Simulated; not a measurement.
Single-point calculation of FeI2

- system: FeI2 (P-3m1, 3 atoms in the cell)
- method: DFT PBE+U, scalar-relativistic, plane waves, PAW, Ueff = 4 eV on Fe d, spin-polarised

The structure derives from an entry of the Crystallography Open Database. Figures and captions count atoms from 1; the log counts them from 0 in places.

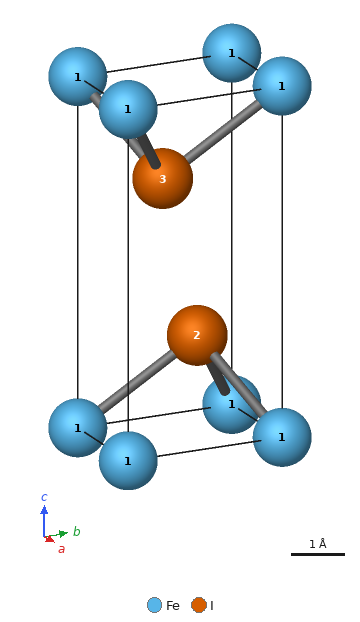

Figure 1. The structure as given in the input (ball-and-stick view of the cell of the calculation, seen slightly off an axis; atoms are numbered from 1 in the order of the input). An atom can appear more than once, as a periodic image.

## Results in brief

| quantity | value |
| --- | --- |
| outcome | converged |
| space group (tolerance 0.01 Å) | P-3m1 (164) |
| electrons treated | 50 |
| free energy | −19505.6353 eV |
| Fermi energy | 7.532 eV |
| gap on the k-point mesh | 1.61 eV |
| net moment of the cell | 4.00 μB |
| integrated absolute moment | 4.01 μB |
| pressure | 0.28 GPa |
| largest force (length of the vector) | 0.387 eV/Å |
| hardware | 4 threads of Arm Neoverse V2, 24 GiB of memory available, shared host |
| wall time | 7.9 s (CPU time 30 s) |
| peak memory | 0.79 GiB |

## The input
```yaml
crystal:
  lattice:
    - [4.0684908444, 0.0, 0.0]
    - [-2.0342454223, 3.5234164265, 0.0]
    - [0.0, 0.0, 6.7976041944]
  atoms:
    - { symbol: Fe, position: [0.0, 0.0, 0.0], spin: 4.0 }
    - { symbol: I, position: [0.3333333333, 0.6666666667, 0.25] }
    - { symbol: I, position: [0.6666666667, 0.3333333333, 0.75] }
basis:
  ecutwfc: 420
  ecutrho_ratio: 4
kpoints:
  mp_grid: { grid: [6, 6, 4] }
hamiltonian:
  xc: pbe
  hubbard: { sites: [{ species: Fe, l: d, u_eff: 4.0 }] }
scf:
  occupations: { method: gaussian, width: 0.05 }
  lower_state_search: "off"
output:
  forces: true
  stress: true
  eigenvalues: true
  populations: true
  hubbard: { sites: [{ species: Fe, l: d }] }
magnetization:
  spin_polarized: true
checkpoint:
  read: start.run
  write: ck
  compress: false
  write_wavefunctions: false
  write_every: 100000
```

Command:
```bash
dft run input.yaml --threads 4 --pin off --max-ram 7168MiB --backend cpu --events-out ev --progress --plain --runs-dir out
```

## Output
```
checkpoint.read: the saved state is not known to keep all of this run's symmetry; the run is made under 2 of its 12 symmetry operations, on 76 k-points of its mesh in the place of 24
Fe: projections on atomic orbitals take those of the free atom [Ne] 3s2 3p6 3d6 4s2, of charge +0.00 (hamiltonian.pseudopotentials.projection_atoms); the dataset's partial waves leave at most 1.1e-6 of an orbital's norm unspanned inside its sphere
I: projections on atomic orbitals take those of the free atom [Kr] 4d10 5s2 5p5, of charge +0.00 (hamiltonian.pseudopotentials.projection_atoms); the dataset's partial waves leave at most 9.4e-6 of an orbital's norm unspanned inside its sphere
Engine: dft, aarch64-unknown-linux-gnu
Pseudopotentials: kind: paw
Pseudopotential: Fe, paw, valence charge 16, recommended cutoff 420 eV (normal), Fe.paw
Pseudopotential: I, paw, valence charge 17, recommended cutoff 420 eV (normal), I.paw
Functional definition: PBE
  parameter kappa = 0.804
  parameter beta = 0.06672455060314922
  exchange = pbe_x(kappa = kappa, mu = beta*pi^2/3)
  correlation = pbe_c(beta = beta)
Crystal: 3 atoms, lattice volume = 97.444 Å³
Basis set: ecut = 420 eV, 1883 PW (Γ), exchange–correlation on 60×60×96 points (8 copies of the dense FFT grid, shifted against one another)
Bands: 33, of which v1, the nominal top of the filled ones, is band 25 counted from 1 (24 counted from 0)
Symmetry: 2 space group operations
k-points: 76 of 144
Non-local potential: Fe, projectors of the file, l = 0: 3, l = 1: 2, l = 2: 3, l = 3: 1
Non-local potential: I, projectors of the file, l = 0: 2, l = 1: 2, l = 2: 2, l = 3: 2
PAW form: soft (Blöchl's): semilocal exchange-correlation on the pseudo side does not see the compensation charge
PAW one-centre angular grid: Fe, 590 points (default); XC on 64 Gauss nodes
PAW one-centre angular grid: I, 590 points (default); XC on 64 Gauss nodes
Initial density: read from a saved state, or passed on in memory by an earlier SCF of this step, an earlier step, the calling program or the single point that the run made first
Stability of the state it starts from, as read at its close in the collinear treatment: could not be told (lowest Ritz value 0.0049 of the free energy's curvature over one without interaction, by its minimisation under the symmetry group of the SCF that read it); nothing settles its magnetic order
Starting moments: Σ|m| = 4 μB on 1 of 3 sites; this step starts from the density that it was given
Initial wavefunctions: pseudopotential atomic-orbital guess
Functional: x = pbe(κ = 0.804, μ = 0.2195149727645171), c = pbe(β = 0.06672455060314922)
iter 1 solved again at ethr=4.10e-7 eV; its pass at ethr=3.10e-3 eV (dr2=2.05e-4 eV) is discarded
SCF iter   1: F=—  HF=-19505.635288 eV  |F-HF|=—  |Δ(HF+E_count)|=         —  Δρ=1.79e-4 (↑1.79e-4 ↓1.28e-4)  dr2=1.48e-4  dr2_m=2.29e-6  M=4.000 μB ∫|m|=4.010 μB  β_m=0.30  ethr=4.10e-7  ⟨swp⟩=3.3  Hψ=36176  notcnv=0
preconditioner: auto → Resta (q_TF=auto, 2.441 Å⁻¹)  ε∞=4.1  [insulator: Δε(μ)=1.607 eV  Ē_g=10.032 eV  σ=0.050 eV  W_gap=1.00  n_scr=22 (ndim 8)  ℏωp=17.6 eV  f_vac=0.089  D(μ)=0.00/eV (n_scr^D=0)  ε∞_Penn≈4.1]
spin=Collinear: Resta preconditioning applied to the charge; magnetization (m = ρ↑ − ρ↓) channel mixes plain (no charge-response kernel on spin).
SCF iter   2: F=—  HF=-19505.635283 eV  |F-HF|=—  |Δ(HF+E_count)|=   4.87e-6  Δρ=1.32e-4 (↑1.32e-4 ↓1.04e-4)  dr2=6.69e-5  dr2_m=2.16e-6  M=4.000 μB ∫|m|=4.010 μB  β_m=0.63  ethr=2.96e-7  ⟨swp⟩=1.0  Hψ=5016  notcnv=0
SCF iter   3: F=—  HF=-19505.635292 eV  |F-HF|=—  |Δ(HF+E_count)|=   8.64e-6  Δρ=8.30e-5 (↑8.30e-5 ↓5.55e-5)  dr2=1.14e-5  dr2_m=8.50e-7  M=4.000 μB ∫|m|=4.010 μB  β_m=0.61  ethr=1.34e-7  ⟨swp⟩=2.0  Hψ=7625  notcnv=0
SCF iter   4: F=—  HF=-19505.635294 eV  |F-HF|=—  |Δ(HF+E_count)|=   1.95e-6  Δρ=4.90e-5 (↑1.35e-5 ↓4.90e-5)  dr2=3.46e-6  dr2_m=4.21e-7  M=4.000 μB ∫|m|=4.010 μB  β_m=0.72  ethr=2.27e-8  ⟨swp⟩=2.0  Hψ=8749  notcnv=0
SCF iter   5: F=—  HF=-19505.635296 eV  |F-HF|=—  |Δ(HF+E_count)|=   2.11e-6  Δρ=2.90e-5 (↑7.51e-6 ↓2.90e-5)  dr2=3.18e-7  dr2_m=1.84e-7  M=4.000 μB ∫|m|=4.010 μB  β_m=0.86  ethr=6.92e-9  ⟨swp⟩=2.0  Hψ=6302  notcnv=0
SCF iter   6: F=—  HF=-19505.635297 eV  |F-HF|=—  |Δ(HF+E_count)|=   1.74e-6  Δρ=2.32e-5 (↑4.05e-6 ↓2.32e-5)  dr2=1.88e-7  dr2_m=1.20e-7  M=4.000 μB ∫|m|=4.010 μB  β_m=0.33  ethr=2.00e-10  ⟨swp⟩=6.3  Hψ=21805  notcnv=0
SCF iter   7: F=—  HF=-19505.635299 eV  |F-HF|=—  |Δ(HF+E_count)|=   1.12e-6  Δρ=1.80e-5 (↑2.07e-6 ↓1.80e-5)  dr2=9.62e-8  dr2_m=7.31e-8  M=4.000 μB ∫|m|=4.010 μB  β_m=0.58  ethr=2.00e-10  ⟨swp⟩=2.9  Hψ=18966  notcnv=0
SCF iter   8: F=-19505.635300 eV  HF=-19505.635300 eV  |F-HF|=5.44e-8  |Δ(HF+E_count)|=   1.42e-6  Δρ=8.03e-6 (↑1.40e-6 ↓8.03e-6)  dr2=2.38e-8  dr2_m=1.43e-8  M=4.000 μB ∫|m|=4.010 μB  ethr=1.92e-10  ⟨swp⟩=5.8  Hψ=21495  notcnv=0
SCF 1 converged in 8 iterations: F = -19505.635300 eV  dr2 = 2.38e-8
  greatest PAW one-centre occupation: 1.004 electrons in one spin orbital (limit 2), on the Fe atom at site 0 (counted from 0), in its partial waves of l = 1
```

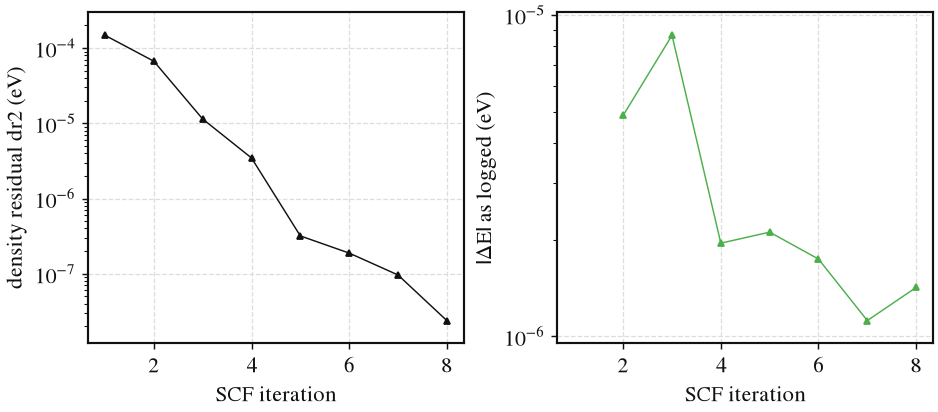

Figure 2. Convergence of the self-consistent field: density residual dr2 and size of the energy change against the SCF iteration. The residual falls at every step.

```
SCF converged after 8 iterations
Magnetization: 4.0000 μB (27.0000 up, 23.0000 down)
Absolute magnetization: 4.0097 μB (∫|ρ↑−ρ↓|, with the PAW one-centre terms)
Spin contamination: 0.0096 ħ² per cell (⟨S²⟩ above its minimum at these occupations)
Per-site moments (μB) at R_I (Å): [(3.6540426720467067, 1.1959301399129385), (0.08269515630923382, 1.1959301399129385), (0.0826951563092336, 1.1959301399129385)]
Free energy (F): -19505.635300 eV
Harris-Foulkes:  -19505.635300 eV  (|F-HF|=5.44e-8)
Internal energy: -19505.635300 eV  (E = F + TS)
E sigma→0 (E₀):  -19505.635300 eV
Fermi energy:    7.531690 eV
--- Per-component energies (eV) ---
  E_band       = -1145.499253
  E_kinetic    = 714.945070
  E_local      = -7393.762652  (includes V_loc(G=0)·N_el)
  E_nonlocal   = 50.143973
  E_hartree    = 3518.623035
  E_xc         = -368.790330
  E_vxc        = -401.914605  (∫ρ·V_xc dr)
  E_hubbard    = 0.624846  (on-site DFT+U / exact-exchange correction)
  E_vhub       = -11.388579  (the Hubbard potential's part of the band-sum identity)
  E_paw        = -11004.838998  (= ΣΔE_a)
  E_vpaw       = -1140.769347  (= ΣTr[D̂ρ^β])
  E_aug_tail   = 0.000859  (compensation charges beyond the density's cutoff)
  E_ewald      = -5022.581102
  E_smearing   = -0.000000  (= −TS)
  E_closure    = 0.000000  (closes the sum)
  Σ components = -19505.635300   (vs F -19505.635300, Δ=0.00e0)
--- Forces (eV/Å), atoms counted from 1 ---
  atom   1  Fe     0.00000000     0.00000000     0.00000000
  atom   2  I      0.01213809    -0.00899073    -0.38682701
  atom   3  I     -0.01213809     0.00899073     0.38682701
  max |Σ_I F_I| component: 0.00e0 eV/Å
--- Stress (GPa, compression-positive) ---
        0.747162      -0.277172       0.093347
       -0.277203       0.387130      -0.067498
        0.093510      -0.067672      -0.295651
  P = ⅓ Tr σ = 0.2795 GPa (2.795 kbar)
--- Band table (eV; the first three rows and the last of 152) ---
  k-point 0 ↑: bands = ["-82.8667", "-49.9675", "-48.3738", "-48.3425", "-37.5032", "-37.5027", "-37.5027", "-37.5025", "-37.4945", "-37.4939", "-37.4912", "-37.4905", "-37.4895", "-37.4888", "-6.0018", "-5.2272", "0.7560", "0.9345", "1.0106", "1.3704", "2.6277", "2.6647", "6.2280", "6.2821", "6.3233", "6.5185", "6.5667", "9.7976", "11.1706", "13.1691", "13.3039", "14.7328", "15.7815"]
  k-point 1 ↑: bands = ["-82.8667", "-49.9675", "-48.3738", "-48.3425", "-37.5031", "-37.5028", "-37.5027", "-37.5024", "-37.4945", "-37.4939", "-37.4911", "-37.4906", "-37.4894", "-37.4889", "-5.9218", "-5.3387", "0.7869", "0.9353", "1.0153", "1.3769", "2.6300", "2.9829", "5.4732", "6.1997", "6.2361", "6.6117", "6.6608", "10.4458", "11.2321", "13.0616", "13.1876", "14.5935", "15.4052"]
  k-point 2 ↑: bands = ["-82.8667", "-49.9675", "-48.3738", "-48.3425", "-37.5029", "-37.5029", "-37.5027", "-37.5024", "-37.4944", "-37.4939", "-37.4909", "-37.4908", "-37.4893", "-37.4890", "-5.7925", "-5.4986", "0.8123", "0.9360", "1.0204", "1.3829", "2.6305", "3.5877", "4.5395", "6.1444", "6.1800", "6.6781", "6.7286", "11.0607", "11.2520", "12.9646", "13.0828", "14.3906", "15.1510"]
  k-point 75 ↓: bands = ["-78.7436", "-45.2475", "-44.6760", "-44.6746", "-37.4848", "-37.4846", "-37.4845", "-37.4844", "-37.4768", "-37.4766", "-37.4748", "-37.4742", "-37.4721", "-37.4716", "-5.0061", "-4.9658", "2.5347", "3.0280", "4.6033", "5.1720", "5.2045", "5.2613", "5.4406", "8.3663", "8.9199", "9.1568", "10.1235", "10.2586", "11.5604", "12.4929", "13.6185", "14.6180", "16.3231"]
Occupation matrices written to [file]
--- Löwdin populations: 3 sites ---
  site symbol       q [e]    m [muB]
     0     Fe     15.0007     3.6922
     1      I     17.3949     0.1463
     2      I     17.3949     0.1463
  spilling = 0.004191 (of n_electrons = 50.000000)
--- Occupation matrices: 1 shell (run DFT+U table (all-electron-ortho-atomic); ε = 2.00e-2, under-converged) ---
  Fe0 d_3D: site group D3d (-3m)
  Fe0 d_3D up     Tr n = 4.9917  λ = 0.997 0.998 0.998 0.999 0.999  [5× z2 0.20 (T2g 0.60) Eg(0.80)]
  Fe0 d_3D dn     Tr n = 1.3274  λ = 0.021 0.022 0.130 0.166 0.989  [2× z2 0.50 (T2g 0.98) Eg(0.50) | xz 0.63 (Eg 0.97) Eg(0.99) | yz 0.55 (Eg 1.00) Eg(1.00) | x2-y2 0.53 (T2g 1.00) Eg(1.00)]
  Tr n, λ and their labels are of the run-group-symmetrised matrices; stabiliser: 2 of 24 elements of G0×{1,Θ} (closed), max defect 9.9e-16 at τ = 4.3e-3
```

## File populations.tsv
```
# site	symbol	l	j	q_up	q_dn
# orbitals = lowdin
# n_electrons = 50.000000
# spilling = 0.004191
# projection_atom_Fe: [Ne] 3s2 3p6 3d6 4s2
# projection_atom_I: [Kr] 4d10 5s2 5p5
0	Fe	0_3S	-	0.998502	0.998816
0	Fe	0_4S	-	0.356400	0.304935
0	Fe	1_3P	-	2.999868	2.999816
0	Fe	2_3D	-	4.991681	1.350653
1	I	0_5S	-	0.983168	0.976825
1	I	1_5P	-	2.787580	2.647696
1	I	2_4D	-	4.999862	4.999761
2	I	0_5S	-	0.983168	0.976825
2	I	1_5P	-	2.787580	2.647696
2	I	2_4D	-	4.999862	4.999761
```

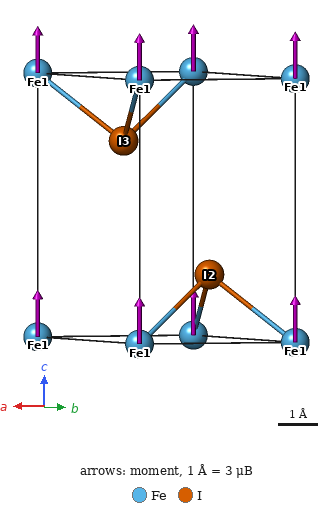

Figure 3. Magnetic moments of the sites as pink arrows (ball-and-stick view of the cell of the calculation, seen at an oblique angle; atoms are numbered from 1 in the order of the input); small moments hardly show. The run is collinear, so the axis drawn is arbitrary. Site moments: Fe1 (3.65 μB); I2, I3 (0.08 μB). They are counted near the atoms and needn't add up to the moment of the cell.

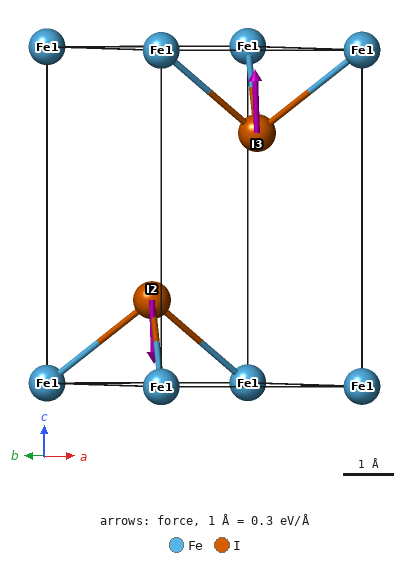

Figure 4. Forces on the atoms as pink arrows (ball-and-stick view of the cell of the calculation, seen at an oblique angle; atoms are numbered from 1 in the order of the input). The largest act on I2, I3 (0.39 eV/Å). The geometry is not a stationary point of this energy.
